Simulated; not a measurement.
# Cl_i (4-fold void) in ThCl4 (I4_1/amd), charge 0, part 2 of 2

One charge state (0) of a self-interstitial in ThCl4 (I4_1/amd), run in a cell of 40 host atoms with 1 Cl put in.

Plane-wave PAW DFT, PBEsol; relaxation and single points of a defect supercell.

So far: The structure; Relaxing the atoms, PBEsol.

**3. Single point on the relaxed structure**

Level of this step: plane-wave PAW DFT, PBEsol; single point of a neutral defect supercell on the structure relaxed with PBEsol.

This run also reports how far each state near the gap is spread, and the spin density at the nuclei.

Contents of q0_M1.point/input.yaml:

```yaml
crystal:
  checkpoint: "../q0_M1.relax.run"
  host: checkpoint
basis:
  ecutwfc: 420
  xc_grid: 2
hamiltonian:
  xc: pbesol
kpoints:
  mp_grid: { grid: [1, 1, 1] }
magnetization:
  spin_polarized: true
  initial_magnetization: 1
  spin_locking: { lock_magnetization: hard }
scf:
  occupations: { method: fermi_dirac, width: 0.01 }
  max_iter: 60
output:
  forces: true
  eigenvalues: true
  charged_corrections:
    epsilon: [4.06, 4.06, 3.65]
    static_epsilon: [11.69, 11.69, 6.61]
    defect_position: [0.375, 0.875, 0.395513]
  eigenstates: { localisation: true }
  populations: true
  efg: {}
checkpoint:
  read: "../q0_M1.relax.run"
  write: "../q0_M1.point.run"
  compress: false
  write_wavefunctions: false
  write_every: 100000
```

Command:

```sh
dft run input.yaml --threads 4 --pin off --max-ram 7536MiB --backend cpu --events-out ev --progress --plain --runs-dir out
```

Numbers of over 12 decimals in the logs are rounded to 6 here.

Log:

```text
[...]
crystal.checkpoint: the structure is that of <dir>, a `relax` run, at its step 13: its result, under pbesol at a charge of 0 e; 41 atoms read, 0 with a starting moment; crystal.structure_sha256 for this input is
Th: projections on atomic orbitals take those of the free atom [Xe 4f14 5d10] 5f0 6s2 6p6 6d2 7s2, of charge +0.00 (hamiltonian.pseudopotentials.projection_atoms); [...]
Th: output.efg is read without spin–orbit coupling, which moves field gradients at and beside such atoms by some per cent and up to a factor of two; PAW files take it under magnetization.noncollinear and magnetization.spin_orbit
[...]
Crystal: 41 atoms, lattice volume = 1070.020 Å³
Basis set: ecut = 420 eV, 20853 PW (Γ), exchange–correlation on 160×160×160 points (8 copies of the dense FFT grid, shifted against one another)
Bands: 205, of which v1, the nominal top of the filled ones, is band 164 counted from 1 (163 counted from 0)
Symmetry: 1 space group operations
[...]
k-points: 1
[...]
Stability of the state it starts from, as read at its close in the collinear treatment: not read negative (Ritz values of 1 − χ₀K, real part plus size of imaginary part, from 0.97 to 1.0, by its mixing steps under no symmetry); [...]
Starting moments: Σ|m| = 1 μB on 41 of 41 sites; this step starts from the density that it was given
[...]
iter 1 solved again at ethr=1.12e-12 eV; its pass at ethr=3.10e-3 eV (dr2=3.65e-9 eV) is discarded
[...]
SCF iter   2: F=-139541.233000 eV  HF=-139541.233000 eV  |F-HF|=2.21e-9  |Δ(HF+E_count)|=   1.16e-9  Δρ=1.71e-7 (↑1.70e-7 ↓1.71e-7)  dr2=2.30e-9  dr2_m=2.40e-11  M=1.000 μB ∫|m|=1.076 μB  ethr=1.07e-12  ⟨swp⟩=1.5  Hψ=419  notcnv=0
SCF 1 converged in 2 iterations: F = -139541.233000 eV  dr2 = 2.30e-9
[...]
SCF converged after 2 iterations
Magnetization: 1.0000 μB (164.0000 up, 163.0000 down)
Absolute magnetization: 1.0760 μB (∫|ρ↑−ρ↓|, with the PAW one-centre terms)
[...]
Per-site moments (μB) at R_I (Å): [(0.000181405, 1.114431), (-0.00106045, 1.125105), (0.000193927, 1.114968), [... 38 left out ...]
Free energy (F): -139541.233000 eV
[...]
Internal energy: -139541.233000 eV  (E = F + TS)
E sigma→0 (E₀):  -139541.233000 eV
Fermi energy:    4.897820 (↑ 6.328882, ↓ 4.826211) eV
[...]
--- Forces (eV/Å), atoms counted from 1 ---
  atom   1  Th     0.00411949    -0.01149593    -0.00017513
  atom   2  Th    -0.01127426    -0.00037808     0.00169524
  [... 3 atoms left out ...]
  atom   6  Th    -0.00575267     0.01472480     0.01590804
  atom   7  Th     0.00224061    -0.01636877    -0.00193668
  [... 2 atoms left out ...]
  atom  10  Cl     0.00345279    -0.00068593     0.00123658
  [... 7 atoms left out ...]
  atom  18  Cl     0.00081250     0.00480675    -0.00059444
  [... 8 atoms left out ...]
  atom  27  Cl    -0.00147077    -0.00165798     0.00103858
  [... 2 atoms left out ...]
  atom  30  Cl     0.00623709    -0.00201184     0.00078105
  [... 3 atoms left out ...]
  atom  34  Cl     0.00119573    -0.00048889     0.00142978
  [... 2 atoms left out ...]
  atom  37  Cl    -0.00564237     0.01369964    -0.00682169
  [... 3 atoms left out ...]
  atom  41  Cl    -0.00011148    -0.01566301    -0.00999326
  max |Σ_I F_I| component: 1.76e-5 eV/Å
--- PAW observables at the nuclei: V_zz in 10²¹ V/m², potentials from the cell's mean, atoms counted from 1 ---
  [... 2 lines on atoms farther from the defect left out ...]
  atom   2  Th V_zz =   +17.381810   η = 0.8868   by run symmetry: allowed
            electrostatic potential = -20408.913142 V   contact ρ = 31035252.841120 e/Å³   contact ρ_s (e/Å³): all electrons -0.345971, valence -0.362130
  [... 6 lines on atoms farther from the defect left out ...]
  atom   6  Th V_zz =   +15.740835   η = 0.8024   by run symmetry: allowed
[...]
atom   7  Th V_zz =   +14.823575   η = 0.1854   by run symmetry: allowed
[...]
atom  10  Cl V_zz =    +6.346246   η = 0.4532   by run symmetry: allowed
[...]
atom  18  Cl V_zz =    +4.537387   η = 0.6065   by run symmetry: allowed
[...]
atom  27  Cl V_zz =    +5.959381   η = 0.4709   by run symmetry: allowed
[...]
atom  30  Cl V_zz =    +5.638968   η = 0.5101   by run symmetry: allowed
[...]
atom  34  Cl V_zz =    +5.786668   η = 0.2313   by run symmetry: allowed
[...]
atom  37  Cl V_zz =   +16.882686   η = 0.5031   by run symmetry: allowed
[...]
atom  41  Cl V_zz =   +16.797224   η = 0.5044   by run symmetry: allowed
[...]
--- Band table (eV) ---
[...]
--- Löwdin populations: 41 sites ---
  site symbol       q [e]    m [muB]
     0     Th     11.2282     0.0002
     1     Th     11.2494    -0.0081
  [... 3 atoms left out ...]
     5     Th     11.2409    -0.0052
     6     Th     11.2261     0.0006
  [... 2 atoms left out ...]
     9     Cl      7.1550     0.0143
  [... 7 atoms left out ...]
    17     Cl      7.1663     0.0466
  [... 8 atoms left out ...]
    26     Cl      7.1626     0.0072
  [... 2 atoms left out ...]
    29     Cl      7.1600    -0.0008
  [... 3 atoms left out ...]
    33     Cl      7.1693     0.0004
  [... 2 atoms left out ...]
    36     Cl      7.0274     0.4278
  [... 3 atoms left out ...]
    40     Cl      7.0260     0.4266
  spilling = 0.003300 (of n_electrons = 327.000000)
```

Wall time 16 s (4 threads of Arm Neoverse V1, shared host); peak memory 1.6 GiB; 56 s of CPU time.

From eigenstates.tsv, first k-point; energies on the run's zero. The participation number counts the atoms that a state is spread over, of 41; bands count from 0.

```tsv
spin	band	energy (eV)	occupation	participation	largest share on	share
down	157	3.991	1.00	20.6	Cl30	0.11
down	158	4.047	1.00	23.3	Cl32	0.09
down	159	4.086	1.00	21.8	Cl13	0.07
down	160	4.097	1.00	18.2	Cl27	0.09
down	161	4.170	1.00	17.0	Cl10	0.09
down	162	4.412	1.00	32.6	Cl39	0.04
down	163	5.240	0.00	3.1	Cl37	0.40
down	164	8.104	0.00	7.0	Th6	0.26
down	165	8.138	0.00	7.8	Th2	0.21
down	166	8.146	0.00	6.8	Th2	0.31
down	167	8.149	0.00	8.6	Th6	0.22
up	158	4.037	1.00	22.5	Cl32	0.10
up	159	4.080	1.00	22.1	Cl13	0.07
up	160	4.085	1.00	19.3	Cl27	0.09
up	161	4.159	1.00	17.6	Cl10	0.09
up	162	4.405	1.00	32.3	Cl39	0.04
up	163	4.556	1.00	4.1	Cl37	0.34
up	164	8.103	0.00	7.0	Th6	0.26
up	165	8.137	0.00	7.9	Th2	0.21
up	166	8.145	0.00	6.8	Th2	0.31
up	167	8.148	0.00	8.5	Th6	0.22
up	168	8.165	0.00	8.0	Th2	0.26
```

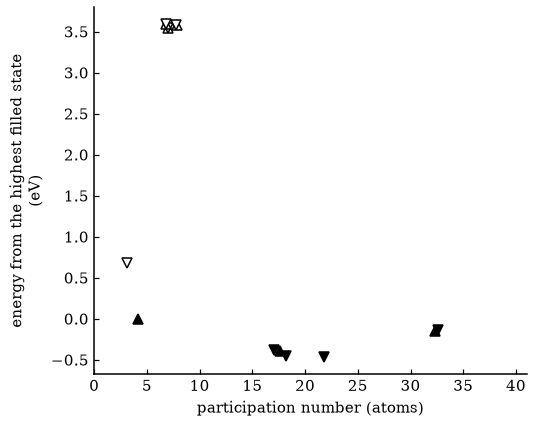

States next to the filling edge at the first k-point: energy against spread. Filled marks are occupied, open marks empty; triangles up and down are the spins.

Under PBEsol at the zone centre alone, the highest filled state is spin up, spread over 4 of 41 atoms, and the lowest empty one, 0.68 eV above it, is spin down, spread over 3 of 41 atoms.

Löwdin populations of the atoms near the centre, and their excess over far atoms of the same element, which can also hold differences between inequivalent host sites (the log counts sites from 0):

```tsv
atom	distance from the centre (Å)	electrons	excess
Cl41	1.06	7.026	-0.134
Cl18	2.41	7.166	0.006
Cl27	2.63	7.163	0.003
Cl10	2.86	7.155	-0.005
Th2	3.16	11.249	0.029
Cl30	3.38	7.160	0.000
Cl34	3.42	7.169	0.009
Th6	3.44	11.241	0.021
```

The largest moments in the atoms' spheres: Cl37 0.36, Cl41 0.36, Cl20 0.05, Cl18 0.05, Cl10 0.01, Cl33 0.01 μB.

Isotropic hyperfine couplings from the contact spin densities (Fermi contact term with core polarisation, no dipolar part), the largest:

```tsv
atom	isotope	distance from the centre (Å)	contact spin density (e/Å³)	A (MHz)
Cl41	35Cl	1.06	0.362	23.5
Cl37	35Cl	3.52	0.362	23.5
Cl20	35Cl	6.54	0.158	10.2
Cl18	35Cl	2.41	0.150	9.8
Th2	229Th	3.16	-0.346	-7.4
Th6	229Th	3.44	-0.275	-5.9
Cl10	35Cl	2.86	0.0409	2.7
Cl33	35Cl	5.65	0.0380	2.5
Th5	229Th	6.42	-0.0509	-1.1
Cl27	35Cl	2.63	0.0162	1.1
```

**4. A variation**

The first relaxation is repeated from another random start, with a change in its input.

Contents of q0_M1.try1/input.yaml:

```yaml
crystal:
  lattice:
    - [0.0, 8.44763865, 7.49706721]
    - [8.44763865, 0.0, 7.49706721]
    - [8.44763865, 8.44763865, 0.0]
  atoms:
    - { symbol: Th, position: [0.125, 0.625, 0.875] }
    - { symbol: Th, position: [0.375, 0.875, 0.125] }
[... 3 atom lines left out ...]
    - { symbol: Th, position: [0.25, 0.25, 0.25] }
    - { symbol: Th, position: [0.5, 0.5, 0.5] }
[... 2 atom lines left out ...]
    - { symbol: Cl, position: [0.37067919, 0.05618994, 0.44381006] }
[... 4 atom lines left out ...]
    - { symbol: Cl, position: [0.74567919, 0.93118994, 0.25432081] }
[... 2 atom lines left out ...]
    - { symbol: Cl, position: [0.37932081, 0.69381006, 0.62067919] }
[... 2 atom lines left out ...]
    - { symbol: Cl, position: [0.00432081, 0.81881006, 0.68118994] }
[... 5 atom lines left out ...]
    - { symbol: Cl, position: [0.56881006, 0.75432081, 0.24567919] }
[... 2 atom lines left out ...]
    - { symbol: Cl, position: [0.44381006, 0.12932081, 0.05618994] }
[... 3 atom lines left out ...]
    - { symbol: Cl, position: [0.30618994, 0.62067919, 0.37932081] }
[... 2 atom lines left out ...]
    - { symbol: Cl, position: [0.18118994, 0.99567919, 0.31881006] }
[... 3 atom lines left out ...]
    - { symbol: Cl, position: [0.375, 0.875, 0.395513] }
  host:
    repeats: [1, 1, 1]
    atoms:
      - { symbol: Th, position: [0.125, 0.625, 0.875] }
      - { symbol: Th, position: [0.375, 0.875, 0.125] }
      # ... 38 more atoms of the perfect host
basis:
  ecutwfc: 420
  xc_grid: 2
hamiltonian:
  xc: pbesol
kpoints:
  mp_grid: { grid: [1, 1, 1] }
magnetization:
  spin_polarized: true
  initial_magnetization: 1
  spin_locking: { lock_magnetization: hard }
scf:
  occupations: { method: fixed }
  max_iter: 60
output:
  forces: true
  charged_corrections:
    epsilon: [4.06, 4.06, 3.65]
    static_epsilon: [11.69, 11.69, 6.61]
    defect_position: [0.375, 0.875, 0.395513]
relax:
  f_tol: 0.03
  max_steps: 40
  random_displacement: { amplitude: 0.05, seed: 2171 }
  constraints:
    - { sites: [0, 2, 3, 4, 7, 8, 10, 11, 12, 13, 16, 18, 19, 21, 22, 24, 25, 27, 30, 31, 32, 35, 37, 38, 39], fix: xyz }
```

Log:

```text
[...]
Crystal: 41 atoms, lattice volume = 1070.020 Å³
Basis set: ecut = 420 eV, 20853 PW (Γ), exchange–correlation on 160×160×160 points (8 copies of the dense FFT grid, shifted against one another)
Bands: 205, of which v1, the nominal top of the filled ones, is band 164 counted from 1 (163 counted from 0)
Symmetry: 1 space group operations
k-points: 1
[...]
Starting moments: Σ|m| = 1 μB on 41 of 41 sites
[...]
SCF iter   1: F=—  HF=-139550.385180 eV  |F-HF|=—  |Δ(HF+E_count)|=         —  Δρ=2.83e-2 (↑2.83e-2 ↓2.61e-2)  dr2=1.10e2  dr2_m=5.95e-2  M=1.000 μB ∫|m|=1.031 μB  β_m=0.30  ethr=3.10e-3  ⟨swp⟩=4.0  Hψ=1350  notcnv=0  defer=42
[...]
SCF iter   9: F=-139537.322141 eV  HF=-139537.322140 eV  |F-HF|=8.66e-7  |Δ(HF+E_count)|=   8.33e-5  Δρ=1.26e-5 (↑1.21e-5 ↓1.26e-5)  dr2=1.20e-5  dr2_m=7.86e-8  M=1.000 μB ∫|m|=1.079 μB  ethr=6.88e-9  ⟨swp⟩=5.0  Hψ=1272  notcnv=0
SCF 1 converged in 9 iterations: F = -139537.322141 eV  dr2 = 1.20e-5
[...]
relax step   1: F+E_penalty+E_count = -139537.32214083 eV  Δ(F+E_penalty+E_count) = +0.000e0 eV  max|allowed force component| = 3.107e0 eV/Å  Δτ_max = 0.0000 Å  (9 SCF iters, dr2 threshold 2.25e-5 eV, accepted)
[...]
relax step   2: F+E_penalty+E_count = -139539.23031738 eV  Δ(F+E_penalty+E_count) = -1.908e0 eV  max|allowed force component| = 2.217e0 eV/Å  Δτ_max = 0.1949 Å  (6 SCF iters, dr2 threshold 1.00e-4 eV, accepted)
[...]
[... 3 atoms left out ...]
  atom   6  Th     0.00154490    -0.00062291     0.00117103
  atom   7  Th    -0.00066272     0.00057497    -0.01207933
  [... 2 atoms left out ...]
  atom  10  Cl     0.00028759    -0.00096260    -0.00460765
  [... 7 atoms left out ...]
  atom  18  Cl    -0.00210456     0.00006124     0.00559097
  [... 8 atoms left out ...]
  atom  27  Cl    -0.00202117     0.00158618     0.00241099
  [... 2 atoms left out ...]
  atom  30  Cl    -0.00188491    -0.00053088    -0.00255160
  [... 3 atoms left out ...]
  atom  34  Cl    -0.00021717    -0.00105370     0.00117372
  [... 2 atoms left out ...]
  atom  37  Cl    -0.00318538     0.00217126     0.00333157
  [... 3 atoms left out ...]
  atom  41  Cl     0.00381093    -0.00088295     0.00458381
  max |Σ_I F_I| component: 1.81e-5 eV/Å
--- Band table (eV) ---
[...]
--- Relaxed structure (10 steps of the walk, 10 accepted, 0 SCFs on fresh bases) ---
  F+E_penalty+E_count = -139541.04431247 eV   max|allowed force component| = 1.208e-2 eV/Å
  atoms:
    - { symbol: Th, position: [0.125000, 0.625, 0.875] }
    - { symbol: Th, position: [0.375356, 0.875317, 0.128268] }
[...]
- { symbol: Th, position: [0.248742, 0.252697, 0.248111] }
    - { symbol: Th, position: [0.499930, 0.506477, 0.497720] }
[...]
- { symbol: Cl, position: [0.360577, 0.065041, 0.451725] }
[...]
- { symbol: Cl, position: [0.396677, 0.662743, 0.659122] }
[...]
- { symbol: Cl, position: [0.626007, 0.694162, 0.181951] }
    [... 2 atoms left out ...]
    - { symbol: Cl, position: [0.446061, 0.129364, 0.056534] }
    [... 3 atoms left out ...]
    - { symbol: Cl, position: [0.306956, 0.617309, 0.378100] }
    [... 2 atoms left out ...]
    - { symbol: Cl, position: [0.162478, 1.016389, 0.300874] }
    [... 3 atoms left out ...]
    - { symbol: Cl, position: [0.460761, 0.824461, 0.345719] }
[key lines of the parts left out:]
SCF converged after 6 iterations
Magnetization: 1.0000 μB (164.0000 up, 163.0000 down)
Free energy (F): -139541.044312 eV
Fermi energy:    4.669014 (↑ 4.669014, ↓ 4.428057) eV
```

Elapsed: 94 s, on 4 threads; peak memory 1.6 GiB.

The run converged with other settings, drawn as a test and not checked for convergence; the results below rest on the first set.

What was changed: neighbours alone relax (within 4.5 A).

Its energy stands 0.189 eV above that of the sound run.

**5. Results**

* charge: 0
* total moment: 1.00 μB, locked in the input
* energy gained in the first finished relaxation of this state as set up: 4.50 eV, from the start as set up
* largest displacement from the places given at the start: 1.22 Å
* neighbours of Cl41: Cl 2.55, Th 2.91, Th 2.97, Cl 3.09, Cl 3.10, Cl 3.25, Cl 3.31 Å
* highest filled state at the first k-point: spin up, spread over 4 of 41 atoms
* lowest empty state at the first k-point: 0.68 eV above it, spin down, spread over 3 of 41 atoms
* largest moment in an atom's sphere: 0.36 μB on Cl37; 1 other comes within a tenth of that
* largest contact hyperfine coupling: 24 MHz (35Cl, Cl41)

In words: At charge 0 the cell relaxes by 4.50 eV from its start (a figure that depends in part on that start) in its first finished relaxation; after the last one (PBEsol) atoms stand up to 1.22 Å from the places given at the start; at the first k-point the highest filled state is spread over 4 of 41 atoms and the lowest empty one lies 0.68 eV above it. The energy fell by 4.501 eV from the randomly displaced start; against the sites as typed, Cl37 ends farthest off, by 1.22 Å, once the mean shift is taken out. Cl41 ends 1.06 Å from where it was put, so the defect's name tells the start alone. Limits: sampling at the zone centre alone can move energies of charged and open-shell states by tenths of an eV or more in cells of this size; PBEsol makes the gap too small and tends to spread out bound carriers; spin–orbit coupling, which can matter with heavy atoms, is left out.

[Logs are printed without paths, hosts, clocks, repeated set-up lines and the standing remarks that a program may print on its own settings, such as how far it seeks lower states.]

[Hosts, paths, dates, database ids (printed as entryN), source tags and the programs' standing remarks are cut or masked in the printed files.]

[A defect's name tells the site on which it was built; relaxed atoms can leave that site.]

[For some hosts the program warned that the k-mesh of the response run may be too coarse for force constants and the static dielectric constant; such warnings are not shown here.]
